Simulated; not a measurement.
# Energy of TaRu along a strain of the cell

System: TaRu (P4/mmm, 2 atoms in the cell).
Method: Kohn-Sham DFT of a periodic cell, PBEsol, all-electron LAPW, scalar-relativistic, no spin polarisation.

The 5 runs differ only in the geometry, by a strain of the cell at fixed fractional positions. Against run 3, the strain is εzz = η. The structure derives from an entry of the Crystallography Open Database.

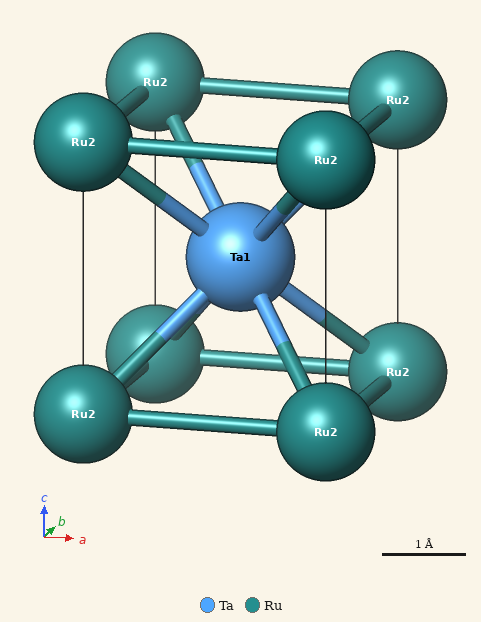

Figure 1. The structure of run 3 (ball-and-stick view of the cell of the calculation, seen slightly off an axis; atoms are numbered from 1 in the order of the input).

## Input of run 3
```yaml
crystal:
  lattice:
    - [3.053, 0.0, 0.0]
    - [0.0, 3.053, 0.0]
    - [0.0, 0.0, 3.389]
  atoms:
    - { symbol: Ta, position: [0.5, 0.5, 0.5] }
    - { symbol: Ru, position: [0.0, 0.0, 0.0] }
kpoints:
  mp_grid: { grid: [9, 9, 8] }
scf:
  occupations: { method: fermi_dirac, width: 0.05 }
hamiltonian:
  xc: pbesol
  pseudopotentials: { kind: all_electron, lapw: { basis_error: 0.001 } }
output:
  forces: true
  stress: true
  eigenvalues: true
```

Command:
```bash
dft run input.yaml --threads 1 --pin off --max-ram 3072MiB --backend cpu --events-out ev --progress --plain --runs-dir out
```

Run 2 differs from it as follows:
```diff
-    - [0.0, 0.0, 3.389]
+    - [0.0, 0.0, 3.32122]
```

## Results, with one run withheld

```csv
run,strain parameter η (%),"free energy per atom, from the lowest run given (meV)",pressure (GPa)
1,−4.0000,10.23,5.98
2,−2.0000,?,?
3,0.0000,0.00,−4.96
4,2.0000,15.31,−9.65
5,4.0000,43.72,−13.80
```

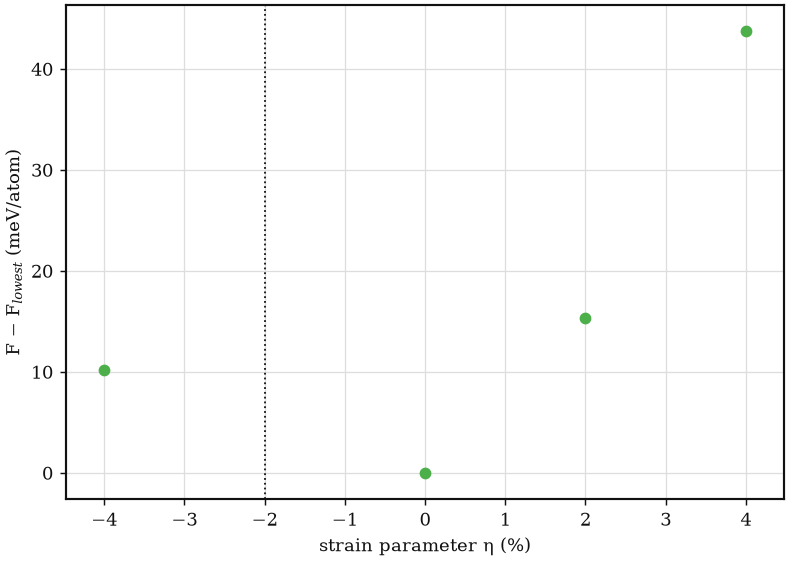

Figure 2. Free energy per atom of the runs given; the dotted line marks run 2.

What should run 2 give?

A quadratic polynomial in the coordinate, fitted to the 4 runs given, misses them by at most 0.11 meV per atom. With x = η − 0.5000, it reads F = 2.6016 + 5.8748 x + 1.6815 x² (meV per atom). At run 2 it gives −1.58 meV per atom, and the run itself gives −1.83. The fit has its minimum at η = −1.2469 %.

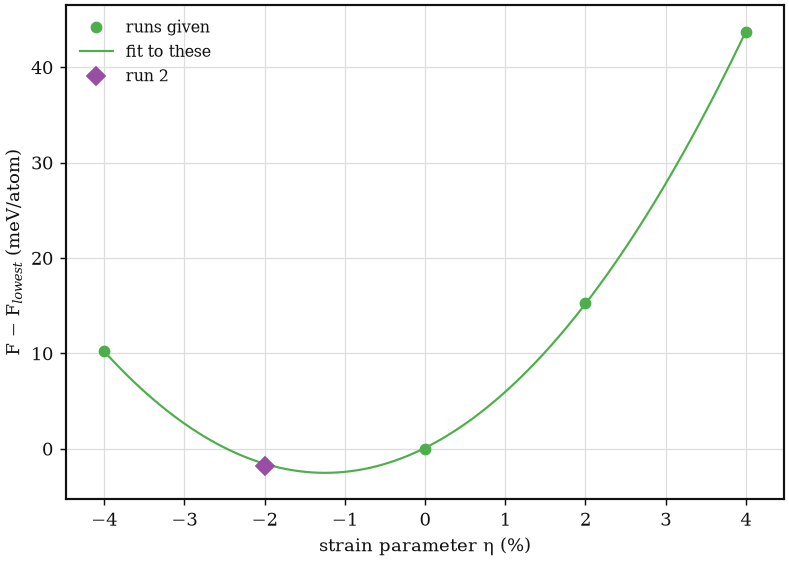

Figure 3. The fit and the withheld run.

## Output, shortened to warnings, some set-up lines, iterations and results (run 2)
```
Basis set: ecut = 279.4669999944967 eV, 321 PW (Γ), exchange–correlation at level 2
Symmetry: 16 space group operations
k-points: 75 of 648
Initial density: superposition of atomic densities (chi_scale 0.1, normalization cell, long waves kept (reshape's long-wave potential 0.00 eV rms))
[...]
SCF iter   1: F=—  HF=-547678.030962 eV  |F-HF|=—  |Δ(HF+E_count)|=         —  Δρ=6.01e-2  dr2=1.21e0  ethr=1.75e-3  ⟨swp⟩=2.0  Hψ=19265  notcnv=0
SCF iter   2: F=—  HF=-547678.303658 eV  |F-HF|=—  |Δ(HF+E_count)|=   2.73e-1  Δρ=7.97e-2  dr2=3.67e0  ethr=1.75e-3  ⟨swp⟩=2.4  Hψ=9604  notcnv=0
SCF iter   3: F=—  HF=-547677.068415 eV  |F-HF|=—  |Δ(HF+E_count)|=    1.24e0  Δρ=2.51e-2  dr2=2.93e-1  ethr=1.75e-3  ⟨swp⟩=2.0  Hψ=8850  notcnv=0
SCF iter   4: F=—  HF=-547676.983220 eV  |F-HF|=—  |Δ(HF+E_count)|=   8.52e-2  Δρ=7.18e-3  dr2=2.09e-2  ethr=3.03e-5  ⟨swp⟩=2.0  Hψ=15788  notcnv=0
SCF iter   5: F=—  HF=-547676.971599 eV  |F-HF|=—  |Δ(HF+E_count)|=         —  Δρ=5.26e-3  dr2=7.90e-3  ethr=3.03e-5  ⟨swp⟩=2.0  Hψ=9314  notcnv=0
SCF iter   6: F=—  HF=-547676.976245 eV  |F-HF|=—  |Δ(HF+E_count)|=   4.65e-3  Δρ=3.80e-3  dr2=5.31e-3  ethr=1.14e-5  ⟨swp⟩=2.0  Hψ=9302  notcnv=0
SCF iter   7: F=—  HF=-547676.972730 eV  |F-HF|=—  |Δ(HF+E_count)|=   3.52e-3  Δρ=2.36e-3  dr2=2.67e-3  ethr=7.69e-6  ⟨swp⟩=2.0  Hψ=8867  notcnv=0
SCF iter   8: F=—  HF=-547676.971605 eV  |F-HF|=—  |Δ(HF+E_count)|=   1.12e-3  Δρ=4.32e-4  dr2=3.53e-5  ethr=3.87e-6  ⟨swp⟩=2.0  Hψ=9268  notcnv=0
SCF iter   9: F=—  HF=-547676.971598 eV  |F-HF|=—  |Δ(HF+E_count)|=   6.63e-6  Δρ=1.52e-4  dr2=6.11e-6  ethr=5.11e-8  ⟨swp⟩=2.0  Hψ=9314  notcnv=0
SCF iter  10: F=—  HF=-547676.971600 eV  |F-HF|=—  |Δ(HF+E_count)|=   1.35e-6  Δρ=1.17e-4  dr2=8.07e-6  ethr=8.86e-9  ⟨swp⟩=2.0  Hψ=9312  notcnv=0
SCF iter  11: F=—  HF=-547676.971598 eV  |F-HF|=—  |Δ(HF+E_count)|=   1.92e-6  Δρ=2.50e-5  dr2=3.46e-7  ethr=8.86e-9  ⟨swp⟩=2.0  Hψ=9312  notcnv=0
SCF iter  12: F=-547676.971598 eV  HF=-547676.971598 eV  |F-HF|=5.08e-8  |Δ(HF+E_count)|=   2.31e-8  Δρ=1.01e-5  dr2=5.39e-8  ethr=5.02e-10  ⟨swp⟩=2.0  Hψ=9312  notcnv=0
SCF 1 converged in 12 iterations: F = -547676.971598 eV  dr2 = 5.39e-8
SCF converged after 12 iterations
Free energy (F): -547676.971598 eV
Harris-Foulkes:  -547676.971598 eV  (|F-HF|=5.08e-8)
Internal energy: -547676.950387 eV  (E = F + TS)
E sigma→0 (E₀):  -547676.960992 eV
Entropy (-TS):   -0.021211 eV (-10.605 meV/atom)
Fermi energy:    26.484309 eV
--- Per-component energies (eV) ---
  E_band       = -6494.837837
  E_kinetic    = 601891.399488
  E_xc         = -12075.618540
  E_electrostatic = -1137492.731335  (all electrons and nuclei)
  E_smearing   = -0.021211  (= −TS)
  E_closure    = 0.000000  (closes the sum)
  E_atoms      = -547655.755643  (free atoms, spherical and without spin; not in F)
  Σ components = -547676.971598   (vs F -547676.971598, Δ=0.00e0)
  Basis errors (estimates in eV, not in F): energy 2.6e-4 per atom: plane waves 2.2e-4 (1.1e-4 summed), levels above the bands 2.7e-91, relativity 3.6e-8, radial functions 4.1e-5, core shells 1.2e-6; eigenvalues (radial functions only) 4.1e-6; not estimated: angular momenta, meshes, grids; target …
--- Forces (eV/Å), atoms counted from 1 ---
  atom   1  Ta     0.00000000     0.00000000     0.00000000
  atom   2  Ru     0.00000000     0.00000000     0.00000000
  max |Σ_I F_I| component: 1.03e-29 eV/Å
--- Stress (GPa, compression-positive) ---
       -0.881826      -0.000000       0.000000
       -0.000000      -0.881826      -0.000000
        0.000000      -0.000000       2.604116
  P = ⅓ Tr σ = 0.2802 GPa (2.802 kbar)
```

Notes: Spin–orbit coupling is left out, which matters for Ta.

Run times: 5 timed runs behind this (PBEsol single point; inputs of 2 atoms) took 51 to 56 s of wall time each (median 53 s), on one thread of AMD EPYC (Zen 3). The hosts were shared with other jobs. The program was a development build.
